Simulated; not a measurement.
# Lattice dynamics of BiTeBr (P3m1)

Task: relax BiTeBr (P3m1), then find its harmonic phonons.

Method: DFT PBEsol, scalar-relativistic, plane waves, PAW.

The experiments to compare with:

For BiTeBr, polar trigonal layered (bulk crystal), “Strongly spin-orbit coupled two-dimensional electron gas emerging near the surface of polar semiconductors” (2012, arxiv:1212.1552) quotes earlier work: band gap (minimum gap from optical studies) 0.6 eV [literature value from cited optical studies; n-type material, sample and temperature not …].

## Step 1: The structure

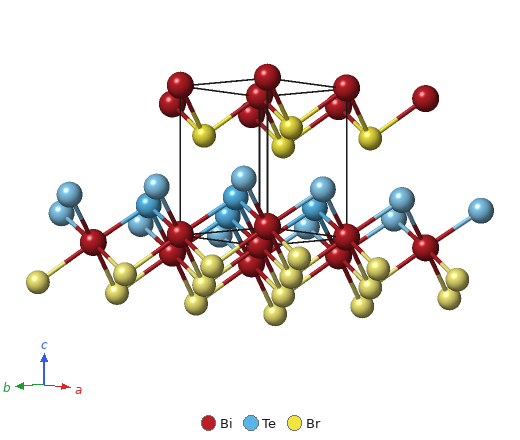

The cell as given, from a free direction (bismuth red, tellurium blue, bromine yellow). 2×2×1 cells are drawn. Some periodic images of atoms are drawn too.

## Step 2: Relaxation

The cell and atoms are relaxed, since residual forces and stress would shift the frequencies.

File input.yaml:

```yaml
crystal:
  lattice:
    - [4.3096251506, 0.0, 0.0]
    - [-2.1548125753, 3.7322448612, 0.0]
    - [0.0, 0.0, 6.80777322]
  atoms:
    - { symbol: Bi, position: [0.0, 0.0, 0.00614795] }
    - { symbol: Te, position: [0.33333333, 0.66666667, 0.26093199] }
    - { symbol: Br, position: [0.66666667, 0.33333333, 0.73292006] }
kpoints:
  mp_grid: { grid: [9, 9, 4] }
hamiltonian:
  xc: pbesol
scf:
  occupations: { method: gaussian, width: 0.02 }
output:
  forces: true
  stress: true
  eigenvalues: true
relax:
  adjacent_minimum: "off"
  f_tol: 0.005
  max_steps: 80
  cell: { stress_tol: 0.05 }
```

On the command line:

```bash
dft run input.yaml --threads 4 --pin off --max-ram 14336MiB --backend cpu --events-out ev --progress --plain --runs-dir out
```

Numbers of over 12 decimals in the logs are rounded to 6 here.

Output:

```text
Engine: dft, x86_64-unknown-linux-gnu
Pseudopotentials: kind: paw
Pseudopotential: Bi, paw, valence charge 15, recommended cutoff 420 eV (normal), Bi.paw
Pseudopotential: Te, paw, valence charge 16, recommended cutoff 420 eV (normal), Te.paw
Pseudopotential: Br, paw, valence charge 7, recommended cutoff 420 eV (normal), Br.paw
Functional definition: PBEsol
  exchange = pbesol_x
  correlation = pbesol_c
Crystal: 3 atoms, lattice volume = 109.500 Å³
Basis set: ecut = 420 eV, 2153 PW (Γ), exchange–correlation on 60×60×96 points (8 copies of the dense FFT grid, shifted against one another)
Bands: 23, of which v1, the nominal top of the filled ones, is band 19 counted from 1 (18 counted from 0)
Symmetry: 6 space group operations
Space group: P3m1 (ITA 156), of the structure as read, at distance tolerance 4.8e-5 Å
k-points: 43 of 324 (time reversal used)
Non-local potential: Bi, projectors of the file, l = 0: 2, l = 1: 2, l = 2: 2, l = 3: 2
Non-local potential: Te, projectors of the file, l = 0: 2, l = 1: 2, l = 2: 2, l = 3: 2
Non-local potential: Br, projectors of the file, l = 0: 2, l = 1: 2, l = 2: 2
PAW form: soft (Blöchl's): semilocal exchange-correlation on the pseudo side does not see the compensation charge
PAW frozen core: Bi, regenerated for the run's functional, and the local potential with it (the file was generated under x = pbe(κ = 0.804, μ = 0.219515), c = pbe(β = 0.066725))
PAW frozen core: Te, regenerated for the run's functional, and the local potential with it (the file was generated under x = pbe(κ = 0.804, μ = 0.219515), c = pbe(β = 0.066725))
PAW frozen core: Br, regenerated for the run's functional, and the local potential with it (the file was generated under x = pbe(κ = 0.804, μ = 0.219515), c = pbe(β = 0.066725))
PAW one-centre angular grid: Bi, 590 points (default); XC on 64 Gauss nodes
PAW one-centre angular grid: Te, 590 points (default); XC on 64 Gauss nodes
PAW one-centre angular grid: Br, 110 points (default); XC on 64 Gauss nodes
Initial density: superposition of atomic densities (neutral atoms: chi_scale 0, normalization atom), corrected by the library's trained network
Initial wavefunctions: pseudopotential atomic-orbital guess
Functional: x = pbesol(κ = 0.804, μ = 0.123457), c = pbesol(β = 0.046)
SCF iter   1: F=—  HF=-21881.388486 eV  |F-HF|=—  |Δ(HF+E_count)|=         —  Δρ=1.96e-3  dr2=8.68e-3  ethr=1.77e-3  ⟨swp⟩=7.7  Hψ=5217  notcnv=0
preconditioner: auto → Resta (q_TF=auto, 2.287 Å⁻¹)  ε∞=4.0  [insulator: Δε(μ)=1.197 eV  Ē_g=8.746 eV  σ=0.020 eV  W_gap=1.00  n_scr=22 (ndim 8)  ℏωp=15.1 eV  f_vac=0.073  D(μ)=0.00/eV (n_scr^D=0)  ε∞_Penn≈4.0]
SCF iter   2: F=—  HF=-21881.384950 eV  |F-HF|=—  |Δ(HF+E_count)|=   3.54e-3  Δρ=9.86e-4  dr2=9.85e-4  ethr=2.29e-5  ⟨swp⟩=2.6  Hψ=2014  notcnv=0
SCF iter   3: F=—  HF=-21881.385068 eV  |F-HF|=—  |Δ(HF+E_count)|=   1.18e-4  Δρ=4.02e-4  dr2=1.82e-4  ethr=2.59e-6  ⟨swp⟩=2.5  Hψ=1891  notcnv=0
SCF iter   4: F=—  HF=-21881.385173 eV  |F-HF|=—  |Δ(HF+E_count)|=   1.05e-4  Δρ=1.10e-4  dr2=1.98e-5  ethr=4.79e-7  ⟨swp⟩=2.0  Hψ=1254  notcnv=0
SCF iter   5: F=—  HF=-21881.385201 eV  |F-HF|=—  |Δ(HF+E_count)|=   2.80e-5  Δρ=2.18e-5  dr2=8.62e-7  ethr=5.22e-8  ⟨swp⟩=2.0  Hψ=1323  notcnv=0
SCF iter   6: F=—  HF=-21881.385203 eV  |F-HF|=—  |Δ(HF+E_count)|=   1.63e-6  Δρ=8.89e-6  dr2=1.62e-7  ethr=2.63e-10  ⟨swp⟩=8.0  Hψ=5447  notcnv=0
SCF iter   7: F=-21881.385203 eV  HF=-21881.385203 eV  |F-HF|=2.89e-8  |Δ(HF+E_count)|=   2.13e-7  Δρ=2.61e-6  dr2=1.61e-8  ethr=2.63e-10  ⟨swp⟩=6.0  Hψ=4205  notcnv=0
SCF 1 converged in 7 iterations: F = -21881.385203 eV  dr2 = 1.61e-8
  greatest PAW one-centre occupation: 0.998 electrons in one spin orbital (limit 2), on the Te atom at site 1 (counted from 0), in its partial waves of l = 2
relax step   1: F+E_penalty+E_count = -21881.38520288 eV  Δ(F+E_penalty+E_count) = +0.000e0 eV  max|allowed force component| = 1.152e-1 eV/Å  Δτ_max = 0.0000 Å  P = -1.079 GPa  Ω = 109.500 Å³  (7 SCF iters, dr2 threshold 1.00e-7 eV, accepted)
Crystal: 3 atoms, lattice volume = 104.717 Å³
Basis set: ecut = 420 eV, 2033 PW (Γ), exchange–correlation on 60×60×96 points (8 copies of the dense FFT grid, shifted against one another)
Initial density: handed on by an earlier stage of this run
Initial wavefunctions: those handed on with the density
iter 1 solved again at ethr=3.06e-5 eV; its pass at ethr=3.10e-3 eV (dr2=1.16e-2 eV) is discarded
SCF iter   1: F=—  HF=-21881.402455 eV  |F-HF|=—  |Δ(HF+E_count)|=         —  Δρ=1.64e-3  dr2=1.17e-2  ethr=3.06e-5  ⟨swp⟩=2.1  Hψ=6409  notcnv=0
preconditioner: auto → Resta (q_TF=auto, 2.304 Å⁻¹)  ε∞=4.0  [insulator: Δε(μ)=1.200 eV  Ē_g=8.851 eV  σ=0.020 eV  W_gap=1.00  n_scr=22 (ndim 8)  ℏωp=15.4 eV  f_vac=0.050  D(μ)=0.00/eV (n_scr^D=0)  ε∞_Penn≈4.0]
SCF iter   2: F=—  HF=-21881.399819 eV  |F-HF|=—  |Δ(HF+E_count)|=   2.64e-3  Δρ=7.31e-4  dr2=1.45e-3  ethr=3.06e-5  ⟨swp⟩=2.2  Hψ=1278  notcnv=0
SCF iter   3: F=—  HF=-21881.399482 eV  |F-HF|=—  |Δ(HF+E_count)|=   3.37e-4  Δρ=3.26e-4  dr2=2.12e-4  ethr=3.81e-6  ⟨swp⟩=2.0  Hψ=1187  notcnv=0
SCF iter   4: F=—  HF=-21881.399446 eV  |F-HF|=—  |Δ(HF+E_count)|=   3.58e-5  Δρ=1.01e-4  dr2=2.94e-5  ethr=5.58e-7  ⟨swp⟩=2.0  Hψ=1374  notcnv=0
SCF iter   5: F=—  HF=-21881.399446 eV  |F-HF|=—  |Δ(HF+E_count)|=   5.99e-7  Δρ=3.94e-5  dr2=1.80e-6  ethr=7.73e-8  ⟨swp⟩=2.7  Hψ=1492  notcnv=0
SCF iter   6: F=-21881.399448 eV  HF=-21881.399448 eV  |F-HF|=1.03e-7  |Δ(HF+E_count)|=   2.39e-6  Δρ=9.81e-6  dr2=1.54e-7  ethr=7.89e-10  ⟨swp⟩=8.0  Hψ=5335  notcnv=0
SCF 2 converged in 6 iterations: F = -21881.399448 eV  dr2 = 1.54e-7
relax step   2: F+E_penalty+E_count = -21881.39944816 eV  Δ(F+E_penalty+E_count) = -1.425e-2 eV  max|allowed force component| = 4.337e-2 eV/Å  Δτ_max = 0.0336 Å  P = +0.079 GPa  Ω = 104.717 Å³  energy of the carried Pulay correction = +6.642e-4 eV  (6 SCF iters, dr2 threshold 3.00e-7 eV, accepted)
Crystal: 3 atoms, lattice volume = 104.083 Å³
Basis set: ecut = 420 eV, 2021 PW (Γ), exchange–correlation on 60×60×96 points (8 copies of the dense FFT grid, shifted against one another)
iter 1 solved again at ethr=7.37e-7 eV; its pass at ethr=3.10e-3 eV (dr2=2.80e-4 eV) is discarded
SCF iter   1: F=—  HF=-21881.400781 eV  |F-HF|=—  |Δ(HF+E_count)|=         —  Δρ=4.20e-4  dr2=2.20e-4  ethr=7.37e-7  ⟨swp⟩=2.9  Hψ=6594  notcnv=0
preconditioner: auto → Resta (q_TF=auto, 2.307 Å⁻¹)  ε∞=4.0  [insulator: Δε(μ)=1.182 eV  Ē_g=8.866 eV  σ=0.020 eV  W_gap=1.00  n_scr=22 (ndim 8)  ℏωp=15.4 eV  f_vac=0.046  D(μ)=0.00/eV (n_scr^D=0)  ε∞_Penn≈4.0]
SCF iter   2: F=—  HF=-21881.400746 eV  |F-HF|=—  |Δ(HF+E_count)|=   3.45e-5  Δρ=2.26e-4  dr2=4.33e-5  ethr=5.79e-7  ⟨swp⟩=1.0  Hψ=994  notcnv=0
SCF iter   3: F=—  HF=-21881.400737 eV  |F-HF|=—  |Δ(HF+E_count)|=   9.51e-6  Δρ=5.38e-5  dr2=5.24e-6  ethr=1.14e-7  ⟨swp⟩=2.1  Hψ=1226  notcnv=0
SCF iter   4: F=—  HF=-21881.400737 eV  |F-HF|=—  |Δ(HF+E_count)|=   2.99e-7  Δρ=1.53e-5  dr2=5.14e-7  ethr=1.38e-8  ⟨swp⟩=2.0  Hψ=1259  notcnv=0
SCF iter   5: F=-21881.400737 eV  HF=-21881.400737 eV  |F-HF|=5.30e-8  |Δ(HF+E_count)|=   1.94e-7  Δρ=6.04e-6  dr2=6.31e-8  ethr=3.09e-10  ⟨swp⟩=6.6  Hψ=4845  notcnv=0
SCF 3 converged in 5 iterations: F = -21881.400737 eV  dr2 = 6.31e-8
relax step   3: F+E_penalty+E_count = -21881.40073740 eV  Δ(F+E_penalty+E_count) = -1.289e-3 eV  max|allowed force component| = 3.267e-2 eV/Å  Δτ_max = 0.0172 Å  P = -0.002 GPa  Ω = 104.083 Å³  energy of the carried Pulay correction = +7.545e-4 eV  (5 SCF iters, dr2 threshold 1.18e-7 eV, accepted)
[...]
relax step   4: F+E_penalty+E_count = -21881.40187860 eV  Δ(F+E_penalty+E_count) = -1.141e-3 eV  max|allowed force component| = 1.816e-2 eV/Å  Δτ_max = 0.0194 Å  P = +0.027 GPa  Ω = 103.205 Å³  energy of the carried Pulay correction = +8.803e-4 eV  (5 SCF iters, dr2 threshold 8.63e-8 eV, accepted)
[...]
relax step   5: F+E_penalty+E_count = -21881.40189306 eV  Δ(F+E_penalty+E_count) = -1.446e-5 eV  max|allowed force component| = 2.238e-3 eV/Å  Δτ_max = 0.0015 Å  P = -0.006 GPa  Ω = 103.339 Å³  energy of the carried Pulay correction = +8.610e-4 eV  (5 SCF iters, dr2 threshold 2.06e-8 eV, accepted)
Basis set: ecut = 420 eV, 1971 PW (Γ), exchange–correlation on 60×60×90 points (8 copies of the dense FFT grid, shifted against one another)
Initial wavefunctions: pseudopotential atomic-orbital guess (no wavefunctions were taken with the density)
iter 1 solved again at ethr=5.06e-7 eV; its pass at ethr=3.10e-3 eV (dr2=1.92e-4 eV) is discarded
SCF iter   1: F=—  HF=-21881.401006 eV  |F-HF|=—  |Δ(HF+E_count)|=         —  Δρ=5.70e-5  dr2=5.65e-7  ethr=5.06e-7  ⟨swp⟩=3.6  Hψ=8038  notcnv=0
preconditioner: auto → Resta (q_TF=auto, 2.309 Å⁻¹)  ε∞=4.1  [insulator: Δε(μ)=1.113 eV  Ē_g=8.869 eV  σ=0.020 eV  W_gap=1.00  n_scr=22 (ndim 8)  ℏωp=15.5 eV  f_vac=0.042  D(μ)=0.00/eV (n_scr^D=0)  ε∞_Penn≈4.1]
SCF iter   2: F=—  HF=-21881.401000 eV  |F-HF|=—  |Δ(HF+E_count)|=   5.73e-6  Δρ=2.96e-5  dr2=1.54e-7  ethr=1.49e-9  ⟨swp⟩=2.6  Hψ=1857  notcnv=0
SCF iter   3: F=—  HF=-21881.401000 eV  |F-HF|=—  |Δ(HF+E_count)|=   1.63e-7  Δρ=3.49e-6  dr2=8.74e-9  ethr=4.05e-10  ⟨swp⟩=2.0  Hψ=1804  notcnv=0
SCF iter   4: F=—  HF=-21881.401000 eV  |F-HF|=—  |Δ(HF+E_count)|=  3.17e-10  Δρ=9.18e-7  dr2=8.77e-10  ethr=2.30e-11  ⟨swp⟩=2.0  Hψ=1558  notcnv=0
SCF iter   5: F=—  HF=-21881.401000 eV  |F-HF|=—  |Δ(HF+E_count)|=  1.49e-10  Δρ=3.29e-7  dr2=9.12e-11  ethr=2.31e-12  ⟨swp⟩=2.0  Hψ=1281  notcnv=0
SCF iter   6: F=-21881.401000 eV  HF=-21881.401000 eV  |F-HF|=7.28e-12  |Δ(HF+E_count)|=  4.73e-11  Δρ=9.82e-8  dr2=1.71e-11  ethr=1.00e-12  ⟨swp⟩=7.1  Hψ=5262  notcnv=0
SCF 6 converged in 6 iterations: F = -21881.401000 eV  dr2 = 1.71e-11
relax step   6: F+E_penalty+E_count = -21881.40100009 eV  Δ(F+E_penalty+E_count) = +8.930e-4 eV  max|allowed force component| = 2.134e-3 eV/Å  Δτ_max = 0.0000 Å  P = -0.005 GPa  Ω = 103.339 Å³  stress off target by 6.30e-3 GPa  SCF on the basis re-selected at this cell (its energy is not comparable with the rows above)  (6 SCF iters)
basis re-selected at this cell: Δ(F+E_penalty+E_count) = +8.930e-4 eV, ΔP = +0.001 GPa vs the last step (what re-selecting the basis moved, of the pressure what is left beyond the Pulay correction that the steps carried, after the strain that the cell walked since its last selection, with what the two solves' SCF thresholds leave and, on support functions, any second-order correction that the steps lacked; it is no measure of the basis error at this ecutwfc). The dense FFT grid was sized anew with the basis: this SCF ran on 30×30×45 points, the steps before it on 30×30×48, so part of this shift can come from that change (see relax.cell in the input reference). [rest of the remark cut]
SCF converged after 6 iterations
Free energy (F): -21881.401000 eV
Harris-Foulkes:  -21881.401000 eV  (|F-HF|=7.28e-12)
Internal energy: -21881.401000 eV  (E = F + TS)
E sigma→0 (E₀):  -21881.401000 eV
Fermi energy:    6.883705 eV
--- Per-component energies (eV) ---
  E_band       = -441.003369
  E_kinetic    = 615.028753
  E_local      = -3614.331228  (includes V_loc(G=0)·N_el)
  E_nonlocal   = 326.269063
  E_hartree    = 1631.391407
  E_xc         = -535.194127
  E_vxc        = -351.988028  (∫ρ·V_xc dr)
  E_paw        = -17296.578597  (= ΣΔE_a)
  E_vpaw       = -678.764145  (= ΣTr[D̂ρ^β])
  E_aug_tail   = -0.000658  (compensation charges beyond the density's cutoff)
  E_ewald      = -3008.542451
  E_core_change = 0.556838  (= ΣΔE_core)
  E_smearing   = -0.000000  (= −TS)
  E_closure    = 0.000000  (closes the sum)
  Σ components = -21881.401000   (vs F -21881.401000, Δ=0.00e0)
--- Forces (eV/Å), atoms counted from 1 ---
  atom   1  Bi    -0.00000000     0.00000000     0.00213292
  atom   2  Te    -0.00000000    -0.00000000    -0.00161390
  atom   3  Br     0.00000000     0.00000000    -0.00052104
  max |Σ_I F_I| component: 2.02e-6 eV/Å
--- Stress (GPa, compression-positive) ---
       -0.004087       0.000000      -0.000000
        0.000000      -0.004087       0.000000
       -0.000000       0.000000      -0.006301
  P = ⅓ Tr σ = -0.0048 GPa (-0.048 kbar)
--- Band table (eV; the first three rows and the last of 43) ---
  k-point 0: bands = [... 15 lower, 4.3626, 5.4398, 5.6688, 5.6688, 7.9256, 8.7115, 8.7115, 12.6457]
  k-point 1: bands = [... 15 lower, 4.3488, 5.7316, 5.7316, 5.9024, 7.7181, 8.5795, 8.5795, 12.5671]
  k-point 2: bands = [... 15 lower, 4.3357, 5.7971, 5.7971, 6.3271, 7.4403, 8.4489, 8.4489, 12.2833]
  k-point 42: bands = [... 15 lower, 2.5893, 5.0447, 5.4741, 5.8131, 8.3604, 9.2810, 9.7071, 13.3734]
--- Relaxed structure (5 steps of the walk, 5 accepted, 1 SCFs on fresh bases) ---
  F+E_penalty+E_count = -21881.40100009 eV   max|allowed force component| = 2.134e-3 eV/Å   (the final SCF, on the basis selected at the relaxed cell)
  cell:  # Å, volume = 103.3391 Å³
    - [4.261815, 0, -1.469401381585715e-17]
    - [-2.130907, 3.690840, 9.84312283882686e-19]
    - [-2.3211650724676527e-17, -1.1605825362338231e-17, 6.569689]
  atoms:
    - { symbol: Bi, position: [0, 0, 0.00570345] }
    - { symbol: Te, position: [0.333333, 0.666667, 0.270738] }
    - { symbol: Br, position: [0.666667, 0.333333, 0.723559] }
```

Run time: 13 s. Hardware: 4 threads of Intel Xeon Platinum 8488C (Sapphire Rapids), shared host; peak memory 0.54 GiB.

Relaxation path:

```tsv
step	energy less that of the first step (eV)	largest force component (eV/Å)	pressure (GPa)	volume (Å³)
1	0.0000	0.1152	-1.08	109.50
2	-0.0142	0.0434	0.08	104.72
3	-0.0155	0.0327	0.00	104.08
4	-0.0167	0.0182	0.03	103.20
5	-0.0167	0.0022	-0.01	103.34
6*	-0.0158	0.0021	0.00	103.34
```

Relaxation steps marked * repeat the geometry before them on a plane-wave basis chosen anew for their cell, so energy and pressure can jump there.

Forces are held to the 6 operations that the run works with; a distortion that breaks them can't arise in this run.

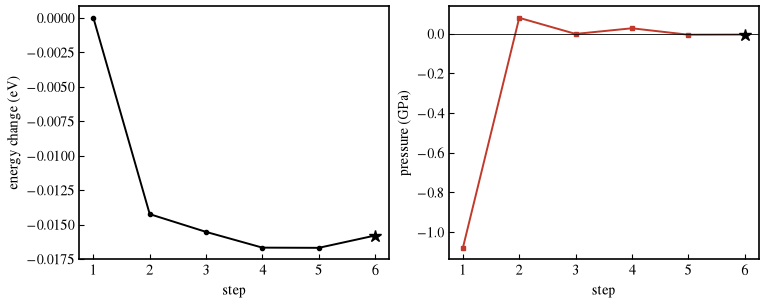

Energy and pressure along the relaxation. Stars mark steps on a basis chosen anew.

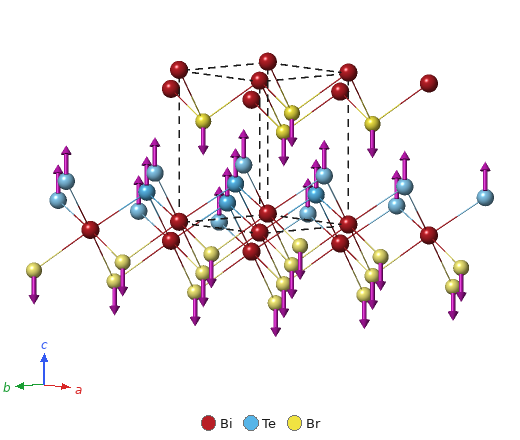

Displacements in the relaxation, exaggerated, measured against the changing cell; the longest in the cell stands for 0.06 Å. 2×2×1 cells are drawn. Some periodic images of atoms are drawn too.

```tsv
conventional cell, symmetrised	before	after	change
a (Å)	4.310	4.262	-1.1 %
b (Å)	4.310	4.262	-1.1 %
c (Å)	6.808	6.570	-3.5 %
volume (Å³/atom)	36.50	34.45	-5.6 %
```

The atoms that moved most (Å, as changes of fractional coordinates times the final cell):

```tsv
atom	dx	dy	dz	length
Te2	0.000	0.000	0.064	0.064
Br3	0.000	0.000	-0.061	0.061
```

The relaxed structure:

```cif
data_structure
_symmetry_space_group_name_H-M 'P 1'
_symmetry_Int_Tables_number 1
_cell_length_a 4.2618
_cell_length_b 4.2618
_cell_length_c 6.5697
_cell_angle_alpha 90.000
_cell_angle_beta 90.000
_cell_angle_gamma 120.000
_cell_volume 103.34
loop_
_atom_site_label
_atom_site_type_symbol
_atom_site_fract_x
_atom_site_fract_y
_atom_site_fract_z
_atom_site_occupancy
Bi1 Bi 0.00000 0.00000 0.00570 1
Te2 Te 0.33333 0.66667 0.27074 1
Br3 Br 0.66667 0.33333 0.72356 1
```

Numbers from this step:

| Item | Value |
| --- | --- |
| pressure | -0.004825 GPa |
| gap on the k-mesh | 1.113 eV |
| volume per atom | 34.45 Å³ |
| direct gap on mesh | 1.113 eV |

In this step the volume went from 36.50 to 34.45 Å³/atom.

## Step 3: Relaxing to small forces for the phonons

Phonons need a cell at rest on their own settings, so the relaxation is repeated with tight tolerances on forces and stress on the k mesh and occupations of the first response run.

input.yaml, the sections that differ from step 2:

```yaml
crystal:
  lattice:
    - [4.2618149839, 0.0, 0.0]
    - [-2.130907492, 3.6908400423, 0.0]
    - [0.0, 0.0, 6.5696894244]
  atoms:
    - { symbol: Bi, position: [0.0, 0.0, 0.0057034511] }
    - { symbol: Te, position: [0.3333333333, 0.6666666667, 0.2707375001] }
    - { symbol: Br, position: [0.6666666667, 0.3333333333, 0.7235590488] }
scf:
  occupations: { method: fixed }
relax:
  adjacent_minimum: "off"
  f_tol: 0.001
  max_steps: 60
  cell: { stress_tol: 0.01 }
# kpoints, hamiltonian, output: as in step 2
```

Output:

```text
[...]
Crystal: 3 atoms, lattice volume = 103.339 Å³
Basis set: ecut = 420 eV, 1971 PW (Γ), exchange–correlation on 60×60×90 points (8 copies of the dense FFT grid, shifted against one another)
Bands: 23, of which v1, the nominal top of the filled ones, is band 19 counted from 1 (18 counted from 0)
Symmetry: 6 space group operations
[...]
k-points: 43 of 324 (time reversal used)
[...]
--- Relaxed structure (3 steps of the walk, 3 accepted, 1 SCFs on fresh bases) ---
[...]
cell:  # Å, volume = 103.3227 Å³
    - [4.261672, 2.8866685866798433e-11, 0]
    - [-2.130836, 3.690717, 0]
    - [0, 0, 6.569086]
  atoms:
    - { symbol: Bi, position: [0, 0, 0.00572857] }
    - { symbol: Te, position: [0.333333, 0.666667, 0.270753] }
    - { symbol: Br, position: [0.666667, 0.333333, 0.723519] }
[key lines of the parts left out:]
SCF converged after 8 iterations
Free energy (F): -21881.401001 eV
Fermi energy:    6.329636 eV
P = ⅓ Tr σ = -0.0000 GPa (-0.000 kbar)
```

It took 9.4 s on 4 threads; peak memory 0.53 GiB.

Little changed from the start: no atom moved by 0.005 Å and no cell edge by 0.1 %.

Numbers from this step:

| Quantity | Value |
| --- | --- |
| pressure | -1.87e-5 GPa |
| volume per atom | 34.44 Å³ |

The largest force component left is 0.20 meV/Å and the pressure is 0.000 GPa, within the tolerances set. The cell now holds 34.44 Å³/atom.

(Part 1 of 2 ends here.)

[Logs are printed without paths, hosts, clocks, repeated set-up lines and the standing remarks that a program may print on its own settings, such as how far it seeks lower states.]

[Hosts, paths, dates, database ids (printed as entryN), source tags and the programs' standing remarks are cut or masked in the printed files.]
